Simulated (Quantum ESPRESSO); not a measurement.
The Be K edge of atom 2 in BeS (F-43m), with 4 S at 2.10 Å (tetrahedral, site symmetry -43m), was computed in 3 ways: full core hole (charged cell), half core hole and no core hole. Program and functional: Quantum ESPRESSO XSpectra, PBEsol, Lorentzian half width 0.4 eV; cells of 2 and 12 atoms (the run without a hole in the smaller).

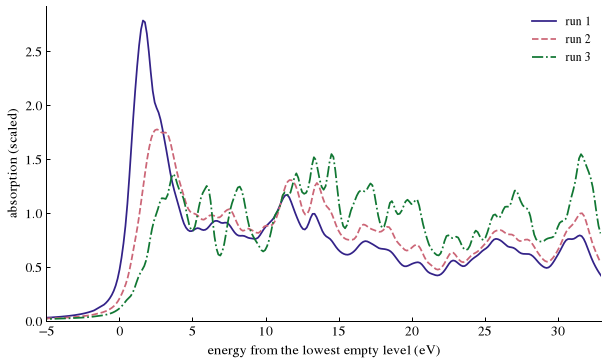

Each run is counted from its own lowest empty level or Fermi level and scaled to a mean of 1 over its first 20 eV. (XSpectra's own axis starts at xe0, in the gap; it has been shifted.)

The database entry behind the starting cell differs from later determinations by our own check (0.1 to 0.3 % short, probably kX units), so it need not match the best structure at ambient conditions.

**Question.** Which run is which?

Run 1: full core hole (charged cell) (area from −2 to 6 eV 9.2, main maxima 1.6 eV (2.78), 6.7 eV (0.93), 11.5 eV (1.17) and 13.4 eV (0.99)). Run 2: half core hole (area from −2 to 6 eV 7.2, main maxima 2.6 eV (1.77), 7.5 eV (1.04), 11.6 eV (1.31) and 13.5 eV (1.28)). Run 3: no core hole (area from −2 to 6 eV 5.1, main maxima 3.7 eV (1.36), 12.1 eV (1.37), 13.3 eV (1.52) and 14.5 eV (1.55)). With each curve scaled to its own mean, the area from −2 to 6 eV with the hole is 9.2 against 5.1, and the centre of weight from −1 to 20 eV moves by -2.8 eV: the hole pulls the absorber's empty states down.

Measured cost of this study's runs, whether or not they are used above (PBEsol, BeS, cutoff 40 Ry), all on 4 MPI ranks of Intel Xeon 6975P-C (Granite Rapids), shared host:

| program | run | atoms | k-mesh | core hole | wall time |
| --- | --- | --- | --- | --- | --- |
| Quantum ESPRESSO's pw.x | SCF | 2 | 9×9×9 | – | 2.3 s |
| Quantum ESPRESSO's xspectra.x | absorption spectrum | 2 | 8×8×8 | – | 8.3 s |
| Quantum ESPRESSO's pw.x | SCF | 12 | 4×3×4 | FCH | 18 s |
| Quantum ESPRESSO's xspectra.x | absorption spectrum | 12 | 5×4×5 | FCH | 56 s |
| Quantum ESPRESSO's pw.x | SCF | 12 | 4×3×4 | HCH | 15 s |
| Quantum ESPRESSO's xspectra.x | absorption spectrum | 12 | 5×4×5 | HCH | 56 s |

Each time is that of one step. Some steps read the files of earlier runs, which need not all be listed here.

[Hosts, paths, dates, database ids (printed as entryN), source tags and the programs' standing remarks are cut or masked in the printed files.]

[Lists of maxima count a maximum above −3 eV only where it reaches 4 % of the highest in the window and stands out from its surroundings by 2 % of it (1.5 % where it reaches 55 %); shoulders and weaker maxima are passed over, and of the rest the first, up to two pre-edge ones and the few strongest are named.]

[This study's Quantum ESPRESSO runs used version 7.5.]
